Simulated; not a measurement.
## Field-gradient calculation, with input and output: KCSN (part 1 of 2)

System: KCSN (16 atoms in the cell).
Method: DFT, r2SCAN, plane-wave PAW, default files, scalar-relativistic, frozen cores, no spin polarisation.

It belongs to a series of runs on one base structure; here: functional r2SCAN at the relaxed positions. Figures and captions count atoms from 1; the log counts them from 0 in places.

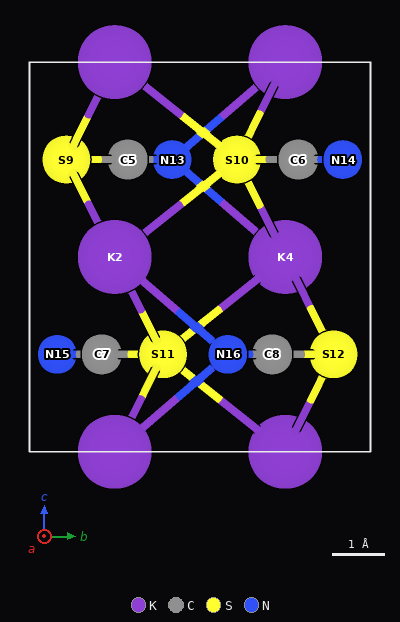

*The structure (ball-and-stick view of the cell of the calculation, along the a axis; atoms are numbered from 1 in the order of the input).*

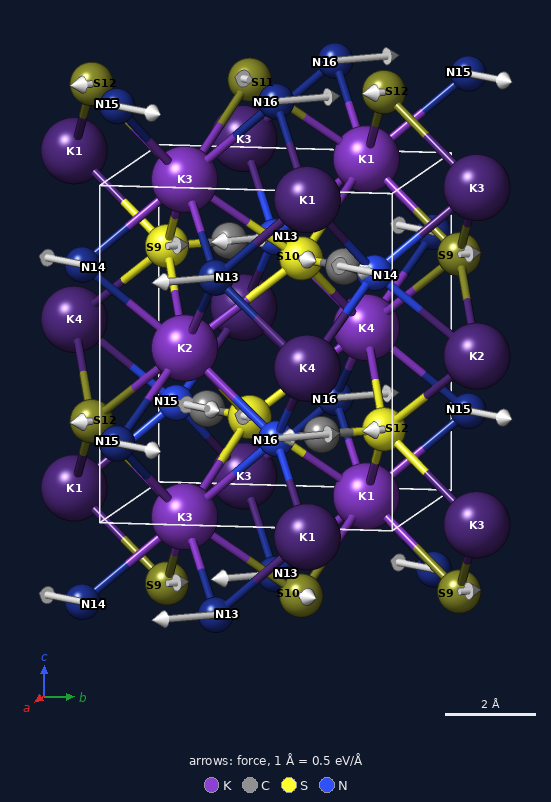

*Forces on the atoms as white arrows (ball-and-stick view of the cell of the calculation, seen slightly off an axis; neighbours outside the cell are drawn fainter; atoms are numbered from 1 in the order of the input); the smallest are left out.*

The largest act on all 4 N atoms (0.85 eV/Å); all 4 C atoms (0.58 eV/Å); all 4 S atoms (0.29 eV/Å). The geometry is not a stationary point of this energy.

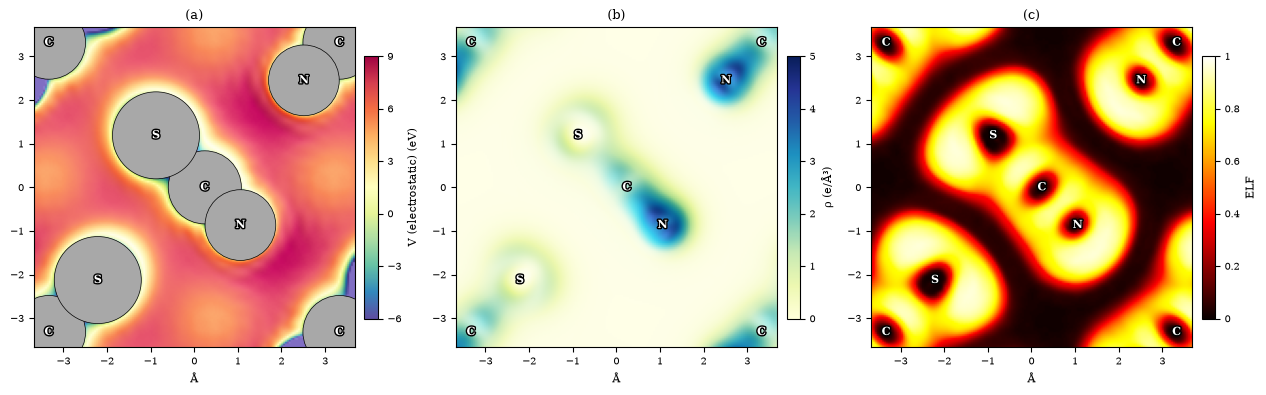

*(a) electrostatic potential energy of an electron; (b) valence charge density (pseudo); (c) ELF on the (001) plane of the conventional cell. Grey discs, where drawn, cover atomic cores.*

C–N (1.19 Å): ρ is about 3.3 e/Å³ halfway; the ELF peaks at about 0.85 between the atoms (inside overlapping PAW spheres, so only a guide) (a double or triple bond). C–S (1.64 Å): ρ at the midpoint is about 1.6 e/Å³; the ELF peaks at about 0.90 between the atoms (a covalent bond). Away from the nuclei the density in this plane falls to 0.01 e/Å³ at its lowest. Outside the cores the potential energy rises away from the atoms and is highest about 1.3 Å from the nearest atoms; outside the discs it spans about 15 eV, and its zero is arbitrary. Core electrons are frozen (PAW), so the fields are smoothed inside the atomic spheres.

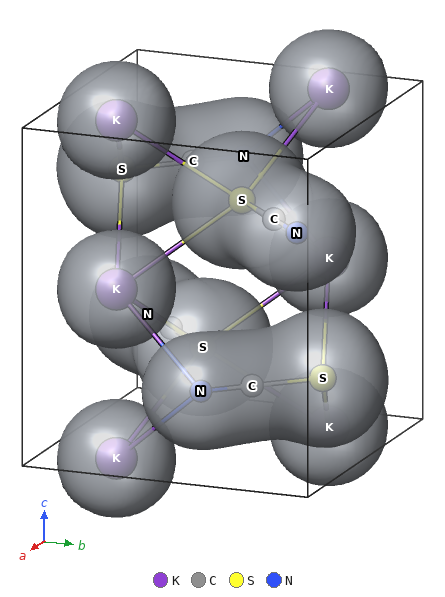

*Isosurface of the valence pseudo-density at 0.1 e/Å³ (grey), seen slightly off an axis. Sticks mark near contacts. The outline is the cell set on symmetry axes.*

At this value the density breaks into separate islands; it holds about 90 % of the electrons treated as valence (semicore included). It is pinched off along the K–N (2.96 Å) and K–S (3.32 Å) contacts. On the grid the lowest density along these lines, outside the cores, is 3.2 e/Å³ (C–N, 1.19 Å), 1.5 e/Å³ (C–S, 1.64 Å), 0.07 e/Å³ (K–N, 2.96 Å) and 0.06 e/Å³ (K–S, 3.32 Å).

These pictures come from the run below.

Input
```yaml
crystal:
  lattice:
    - [6.66, 0.0, 0.0]
    - [0.0, 6.635, 0.0]
    - [0.0, 0.0, 7.58]
  atoms:
    - { symbol: K, position: [0.1985073078, 0.75, 0.0] }
    - { symbol: K, position: [0.8014926922, 0.25, 0.5] }
    - { symbol: K, position: [0.8014926922, 0.25, 0.0] }
    - { symbol: K, position: [0.1985073078, 0.75, 0.5] }
    - { symbol: C, position: [0.2318246483, 0.2881234179, 0.75] }
    - { symbol: C, position: [0.7681753517, 0.7881234179, 0.75] }
    - { symbol: C, position: [0.2318246483, 0.2118765821, 0.25] }
    - { symbol: C, position: [0.7681753517, 0.7118765821, 0.25] }
    - { symbol: S, position: [0.399805505, 0.108418006, 0.75] }
    - { symbol: S, position: [0.600194495, 0.608418006, 0.75] }
    - { symbol: S, position: [0.399805505, 0.391581994, 0.25] }
    - { symbol: S, position: [0.600194495, 0.891581994, 0.25] }
    - { symbol: "N", position: [0.1092380776, 0.4184049527, 0.75] }
    - { symbol: "N", position: [0.8907619224, 0.9184049527, 0.75] }
    - { symbol: "N", position: [0.1092380776, 0.0815950473, 0.25] }
    - { symbol: "N", position: [0.8907619224, 0.5815950473, 0.25] }
kpoints:
  mp_grid: { grid: [4, 4, 4] }
scf:
  occupations: { method: fermi_dirac, width: 0.02 }
hamiltonian:
  xc: r2scan
  pseudopotentials: { kind: paw, frozen_core: stored }
output:
  forces: true
  stress: true
  populations: true
  efg: { quadrupole_moments_barn: { K: 0.0603, S: -0.0694, "N": 0.02044 } }
  write_density: true
  write_potential: true
  elf: true
  volumetric_format: npy
```

Run as:
```bash
dft run input.yaml --threads 1 --pin off --max-ram 3072MiB --backend cpu --events-out ev --progress --plain --runs-dir out
```

Output
```
Engine: dft, x86_64-unknown-linux-gnu
Pseudopotentials: kind: paw
Pseudopotential: K, paw, valence charge 9, recommended cutoff 500 eV (meta_gga), K.paw
Pseudopotential: C, paw, valence charge 4, recommended cutoff 500 eV (meta_gga), C.paw
Pseudopotential: S, paw, valence charge 6, recommended cutoff 500 eV (meta_gga), S.paw
Pseudopotential: N, paw, valence charge 5, recommended cutoff 500 eV (meta_gga), N.paw
Functional definition: r2SCAN
  parameter k0 = 0.174
  parameter k1 = 0.065
  parameter a1 = 4.9479
  exchange = r2scan_x(k0 = k0, k1 = k1, a1 = a1)
  correlation = r2scan_c
Crystal: 16 atoms, lattice volume = 334.953 Å³
Basis set: ecut = 500 eV, 8463 PW (Γ), exchange–correlation on 200×200×240 points (64 copies of the dense FFT grid, shifted against one another)
Bands: 64, of which v1, the nominal top of the filled ones, is band 48 counted from 1 (47 counted from 0)
Symmetry: 8 space group operations
Space group: Pbcm (ITA 57), of the structure as read, at distance tolerance 6.9e-5 Å
k-points: 27 of 64
Non-local potential: K, projectors of the file, l = 0: 3, l = 1: 2, l = 2: 2
Non-local potential: C, projectors of the file, l = 0: 2, l = 1: 2, l = 2: 1
Non-local potential: S, projectors of the file, l = 0: 2, l = 1: 2, l = 2: 2
Non-local potential: N, projectors of the file, l = 0: 2, l = 1: 2, l = 2: 1
PAW form: soft (Blöchl's): semilocal exchange-correlation on the pseudo side does not see the compensation charge
PAW frozen core: K, as the file was generated: the input asks for it (`frozen_core: stored`)
PAW frozen core: C, as the file was generated: the input asks for it (`frozen_core: stored`)
PAW frozen core: S, as the file was generated: the input asks for it (`frozen_core: stored`)
PAW frozen core: N, as the file was generated: the input asks for it (`frozen_core: stored`)
PAW one-centre angular grid: K, 302 points (default); XC on 160 Gauss nodes
PAW one-centre angular grid: C, 302 points (default); XC on 239 of its mesh's 2573 points in the sphere
PAW one-centre angular grid: S, 302 points (default); XC on 160 Gauss nodes
PAW one-centre angular grid: N, 302 points (default); XC on 160 Gauss nodes
Initial density: superposition of atomic densities (neutral atoms: chi_scale 0, normalization atom), corrected by the library's trained network
Initial wavefunctions: pseudopotential atomic-orbital guess
Functional: x = r2scan, c = r2scan; τ floored in thin density (d = 2e-4 eV/Å³)
SCF iter   1: F=—  HF=-12347.464698 eV  |F-HF|=—  |Δ(HF+E_count)|=         —  Δρ=5.95e-3  dr2=1.04e-1  dr2_τ=1.39e0  ethr=1.77e-3  ⟨swp⟩=8.4  Hψ=8516  notcnv=0  defer=4
preconditioner: auto → Resta (q_TF=auto, 2.215 Å⁻¹)  ε∞=2.8  [insulator: Δε(μ)=4.462 eV  Ē_g=14.141 eV  σ=0.020 eV  W_gap=1.00  n_scr=64 (ndim 8)  ℏωp=19.0 eV  f_vac=0.027  D(μ)=0.00/eV (n_scr^D=0)  ε∞_Penn≈2.8]
SCF iter   2: F=—  HF=-12347.525688 eV  |F-HF|=—  |Δ(HF+E_count)|=   6.10e-2  Δρ=2.92e-3  dr2=1.25e-2  dr2_τ=3.74e-3  ethr=1.08e-4  ⟨swp⟩=2.1  Hψ=3401  notcnv=0  defer=219
SCF iter   3: F=—  HF=-12347.517608 eV  |F-HF|=—  |Δ(HF+E_count)|=   8.08e-3  Δρ=1.27e-3  dr2=2.79e-3  dr2_τ=4.74e-4  ethr=1.30e-5  ⟨swp⟩=2.0  Hψ=2910  notcnv=0  defer=219
SCF iter   4: F=—  HF=-12347.516004 eV  |F-HF|=—  |Δ(HF+E_count)|=   1.60e-3  Δρ=3.74e-4  dr2=4.40e-4  dr2_τ=5.91e-5  ethr=2.90e-6  ⟨swp⟩=2.2  Hψ=2174  notcnv=0  defer=219
SCF iter   5: F=—  HF=-12347.515914 eV  |F-HF|=—  |Δ(HF+E_count)|=   8.99e-5  Δρ=8.77e-5  dr2=3.23e-5  dr2_τ=1.74e-6  ethr=4.58e-7  ⟨swp⟩=2.0  Hψ=2584  notcnv=0  defer=219
SCF iter   6: F=—  HF=-12347.515421 eV  |F-HF|=—  |Δ(HF+E_count)|=   4.93e-4  Δρ=1.89e-5  dr2=1.90e-6  dr2_τ=9.83e-8  ethr=3.36e-8  ⟨swp⟩=2.1  Hψ=2188  notcnv=0  defer=219
SCF iter   7: F=-12347.515422 eV  HF=-12347.515422 eV  |F-HF|=3.39e-8  |Δ(HF+E_count)|=   8.58e-7  Δρ=5.09e-6  dr2=7.42e-8  dr2_τ=7.27e-9  ethr=1.04e-10  ⟨swp⟩=16.0  Hψ=14172  notcnv=0
SCF 1 converged in 7 iterations: F = -12347.515422 eV  dr2 = 7.42e-8
  greatest PAW one-centre occupation: 0.989 electrons in one spin orbital (limit 2), on the K atom at site 3 (counted from 0), in its partial waves of l = 0
SCF converged after 7 iterations
Free energy (F): -12347.515422 eV
Harris-Foulkes:  -12347.515422 eV  (|F-HF|=3.39e-8)
Internal energy: -12347.515422 eV  (E = F + TS)
E sigma→0 (E₀):  -12347.515422 eV
Fermi energy:    4.505889 eV
--- Per-component energies (eV) ---
  E_band       = -731.545163
  E_kinetic    = 2306.812543
  E_local      = -4776.077363  (includes V_loc(G=0)·N_el)
  E_nonlocal   = 458.923368
  E_hartree    = 1558.831805
  E_xc         = -1320.486927
  E_vxc        = -1714.223721  (∫ρ·V_xc dr)
  E_paw        = -6507.856668  (= ΣΔE_a)
  E_vpaw       = -225.351842  (= ΣTr[D̂ρ^β])
  E_aug_tail   = 0.000088  (compensation charges beyond the density's cutoff)
  E_vtau       = 100.702279  (kinetic-family band-sum trace: ∫τ·v_τ [+ j·A + Jᵃ·Aᵃ] dr)
  E_ewald      = -4067.662268
  E_smearing   = -0.000000  (= −TS)
  E_closure    = -0.000000  (closes the sum)
  Σ components = -12347.515422   (vs F -12347.515422, Δ=0.00e0)
--- Forces (eV/Å), atoms counted from 1 ---
  atom   1  K     -0.02225172     0.00000000     0.00000000
  atom   2  K      0.02225172     0.00000000     0.00000000
  atom   3  K      0.02225172     0.00000000     0.00000000
  atom   4  K     -0.02225172     0.00000000     0.00000000
  atom   5  C     -0.40942522     0.41739557     0.00000000
  atom   6  C      0.40942522     0.41739557     0.00000000
  atom   7  C     -0.40942522    -0.41739557     0.00000000
  atom   8  C      0.40942522    -0.41739557     0.00000000
  atom   9  S     -0.20159505     0.21454903     0.00000000
  atom  10  S      0.20159505     0.21454903     0.00000000
  atom  11  S     -0.20159505    -0.21454903     0.00000000
  atom  12  S      0.20159505    -0.21454903     0.00000000
  atom  13  N      0.58009910    -0.61508393     0.00000000
  atom  14  N     -0.58009910    -0.61508393     0.00000000
  atom  15  N      0.58009910     0.61508393     0.00000000
  atom  16  N     -0.58009910     0.61508393     0.00000000
  max |Σ_I F_I| component: 2.22e-16 eV/Å
--- Stress (GPa, compression-positive) ---
       -1.051066       0.000000       0.000000
        0.000000      -1.231901       0.000000
        0.000000       0.000000      -0.123450
  P = ⅓ Tr σ = -0.8021 GPa (-8.021 kbar)
```

Run time: the run behind this (16 atoms in its input) took 49 s of wall time on one thread of AMD EPYC 9R14 (Zen 4), with a peak memory of 1.4 GiB. The host was shared with other jobs. The program was a development build.
